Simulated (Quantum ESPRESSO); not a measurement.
# Atoms in NaNiO₂

NaNiO₂, trigonal, space group R3̄m (No. 166); a = 2.954 Å and c = 15.503 Å. This is the relaxed structure, by PBEsol in Quantum ESPRESSO.

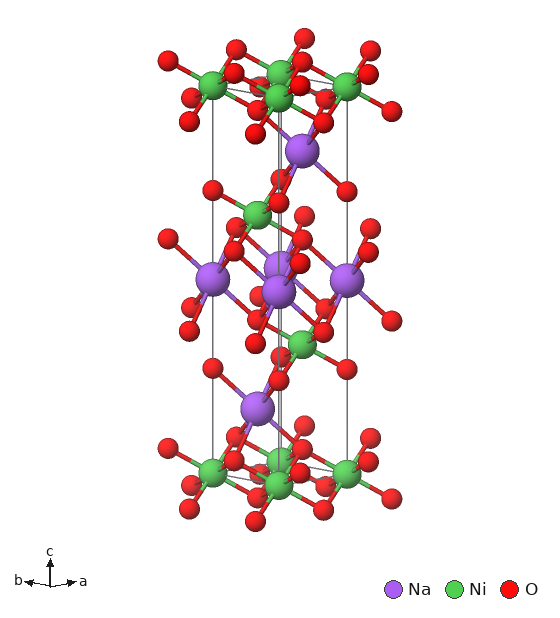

The frame is the conventional cell. Atoms beyond the cell are drawn where they complete the neighbours of those inside.

## Exercises

1. How many O atoms surround each Na, and how far away?
2. How many O atoms surround each Ni, and how are they arranged?

## Answers

1. Six O, 2.35 Å away.
2. Six O, at the corners of a distorted octahedron, 1.96 Å away.

The run says nothing on whether this crystal structure is the stable one.

Run time: 4 min on 8 MPI ranks of Arm Neoverse V2, shared host (Quantum ESPRESSO's pw.x, cell relaxation, PBEsol, spin-polarised, NaNiO2, 4 atoms, k-mesh 9×9×9, cutoff 612.3 eV).

[This study's Quantum ESPRESSO runs used version 7.5.]
